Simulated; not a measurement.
# MnH2O2 (Pyrochroite): exchange against the Hubbard U, a fit and a prediction

How does one exchange coupling of MnH2O2 (Pyrochroite) follow the Hubbard U? One row of the series is withheld as a test of the fit.

Calculated with an electronic-structure code; PBEsol with U = 4 eV on Mn d; plane-wave spin-polarised DFT, collinear, default PAW files, exchange couplings from one run's states.

## Step 1: The structure

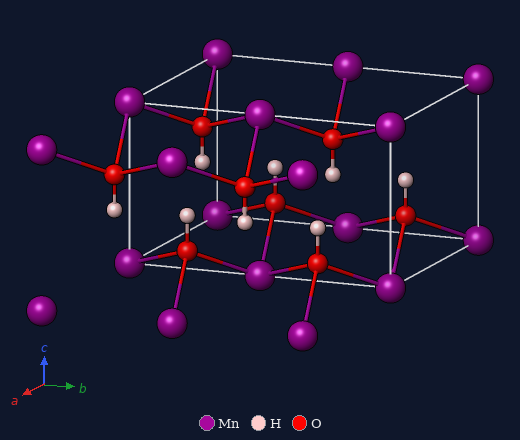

The cell as given, from a free direction (manganese purple, hydrogen pink, oxygen red). 2×1×1 cells are drawn. Bonds to atoms that aren't drawn are left out. Some periodic images of atoms are drawn too.

## Step 2: The reference run

Contents of input.yaml:

```yaml
crystal:
  lattice:
    - [3.25, 0.0, 0.0]
    - [-3.25, 5.6291651246, 0.0]
    - [0.0, 0.0, 4.48]
  atoms:
    - { symbol: Mn, position: [0.0, 0.0, 0.0], spin: 4.2 }
    - { symbol: Mn, position: [0.0, 0.5, 0.0], spin: -4.2 }
    - { symbol: H, position: [0.3333333333, 0.3333333334, 0.446] }
    - { symbol: H, position: [0.3333333333, 0.8333333333, 0.446] }
    - { symbol: H, position: [0.6666666667, 0.1666666666, 0.554] }
    - { symbol: H, position: [0.6666666667, 0.6666666666, 0.554] }
    - { symbol: O, position: [0.3333333333, 0.3333333334, 0.226] }
    - { symbol: O, position: [0.3333333333, 0.8333333333, 0.226] }
    - { symbol: O, position: [0.6666666667, 0.1666666666, 0.774] }
    - { symbol: O, position: [0.6666666667, 0.6666666666, 0.774] }
magnetization:
  spin_polarized: true
kpoints:
  mp_grid: { grid: [8, 4, 6] }
  band_path:
    path:
      - [0.0, 0.0, 0.0]
      - [0.5, -0.5, 0.0]
      - [0.5, -1.0, 0.0]
      - [0.0, -0.5, 0.0]
      - [0.0, 0.0, 0.0]
      - [0.0, -0.5, 0.5]
      - [0.5, -1.0, 0.5]
    npoints: 11
hamiltonian:
  xc: pbesol
  hubbard:
    sites: [{ species: Mn, l: d, u_eff: 4.0, starting_ns: occupation_matrices }]
    projectors: ortho-atomic
scf:
  occupations: { method: fermi_dirac, width: 0.02 }
  lower_state_search: "off"
output:
  write_bands: true
  eigenstates:
    nscf_kmesh: { grid: [10, 5, 6] }
    top_band: c58
    exchange_couplings: { magnetic: [{ species: Mn }] }
checkpoint:
  read: ground.run
```

Started as:

```sh
dft run input.yaml --threads 8 --pin off --max-ram 15360MiB --backend cpu --events-out ev --progress --plain --runs-dir out
```

Numbers of over 12 decimals in the logs are rounded to 6 here.

Log:

```text
[...]
k-point 1 ↑: bands = [... 25 lower, 5.0942, 5.1225, 7.1350, 7.5899, 9.7743, 11.8316, 12.3763, 12.7227, ... 11 higher]
  k-point 2 ↑: bands = [... 25 lower, 4.9804, 5.0663, 7.2205, 7.5675, 10.7046, 11.9309, 12.3066, 12.7040, ... 11 higher]
  k-point 65 ↓: bands = [... 25 lower, 4.7387, 5.0960, 6.8174, 7.2869, 12.3443, 12.3955, 12.8776, 12.9049, ... 11 higher]
Occupation matrices written to <dir>
[key lines of the parts left out:]
SCF converged after 13 iterations
Magnetization: 0.0000 μB (29.0000 up, 29.0000 down)
Free energy (F): -10042.741997 eV
Fermi energy:    8.523950 eV
```

It took 3.1 min on 8 threads of Arm Neoverse V2, shared host; peak memory 1.9 GiB.

The state is antiferromagnetic, the couplings are taken by the formula for constrained moments, and E = −Σ J_ij e_i·e_j over ordered pairs of unit vectors. The series follows the Mn–Mn pairs at 3.25 Å that are the strongest in this run (other pairs at that distance have -0.366 to -0.366 meV and are not followed). The other runs read the same saved state with another U_eff and converge it again.

## Step 3: The series

| U (eV) | J (meV) | mean-field temperature (K) | largest moment (μB) | cheapest rotation on the mesh | gap |
| --- | --- | --- | --- | --- | --- |
| 0 | -5.072 | 123 | 4.06 | negative | open |
| 2.4 | ? | ? | ? | ? | ? |
| 4 | -1.699 | 43.1 | 4.18 | not negative | open |
| 5.6 | -1.22 | 37.8 | 4.21 | not negative | open |

The cheapest rotation is the lowest energy of a small turn of the moments; a negative one marks a state that is not the lowest by its couplings. Wanted: J at U = 2.4 eV.

## Step 4: The fit

As a first guess: antiferromagnetic exchange by virtual hops, direct or through an anion, goes as t²/(U + Δ) in its simplest form, with a hopping t and an offset Δ that U does not change. Then 1/|J| is a straight line in U: 1/|J| = a + b U.

| x = U | y = 1/\|J\| | x − x̄ | y − ȳ | fit |
| --- | --- | --- | --- | --- |
| 0 | 0.1972 | -3.20 | -0.338 | 0.1876 |
| 4 | 0.5886 | 0.800 | 0.0534 | 0.6220 |
| 5.6 | 0.8197 | 2.4 | 0.285 | 0.7958 |

With x̄ = 3.200 and ȳ = 0.5351, least squares gives b = Σ(x − x̄)(y − ȳ)/Σ(x − x̄)² = 0.1086 and a = ȳ − b x̄ = 0.1876. At x = 2.4 the line gives y = 0.4483, so J = -2.23 meV.

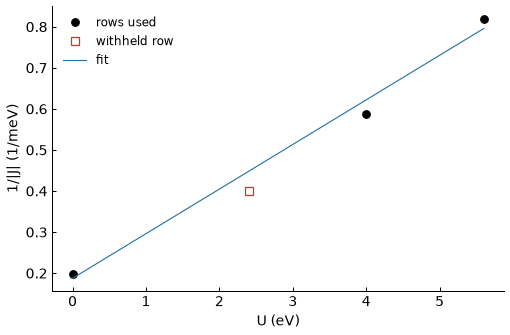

The straight-line fit, with the withheld run beside it.

## Step 5: Summary of results

| Quantity | Value |
| --- | --- |
| J predicted by the fit | -2.23 meV |
| J of the withheld run | -2.49 meV |
| mean-field temperature of the withheld run | 59.2 K |
| largest moment of the withheld run | 4.14 μB |
| its cheapest rotation and gap | negative, open |

The fit predicts -2.23 meV, and the withheld run gave -2.49 meV: a miss of 11 %. The line holds the rows used within 6 % of J. No offset Δ is read from this fit. In 3 of the 4 runs the program gave no Tyablikov temperature (state not lowest and mean unsettled). Where the cheapest rotation is negative the state is not the lowest by its own couplings, or nearly so, and the mean-field temperature can be that of another order; the fit is made on J alone.

To bear in mind: Temperatures are mean-field values for classical spins, which lie above the model's own transition. Against total energies, these couplings put the other orders at 0.67 meV («antiferro q=(0,1/2,1/2) +−», self-consistent 0.35), 13 meV («antiferro q=(0,0,1/2) +−», self-consistent 6.3) and 15 meV («ferro +», self-consistent 8.2) a magnetic atom above «antiferro q=(0,1/2,0) +−» (free energies at a smearing of 0.02 eV; pairs out to 11.3 Å, the last 1 Å of which moves the sums by up to 0.0055 meV; q in fractions of the reciprocal vectors of the smallest cell). The cell is a database entry; whether it is the phase that this substance takes at low temperature was not checked, so the results belong to this structure alone. The program's own search for lower states was off in the run that this rests on.

[Logs and program files are shortened in this print: banners, set-up blocks, solver, clock and traceback lines can be left out without a mark of their own.]

[Logs are printed without paths, hosts, clocks, repeated set-up lines and the standing remarks that a program may print on its own settings, such as how far it seeks lower states.]

[Hosts, paths, dates, database ids (printed as entryN), source tags and the programs' standing remarks are cut or masked in the printed files.]

[Where a cell is said to come from a database of computed structures, the database is the Materials Project.]
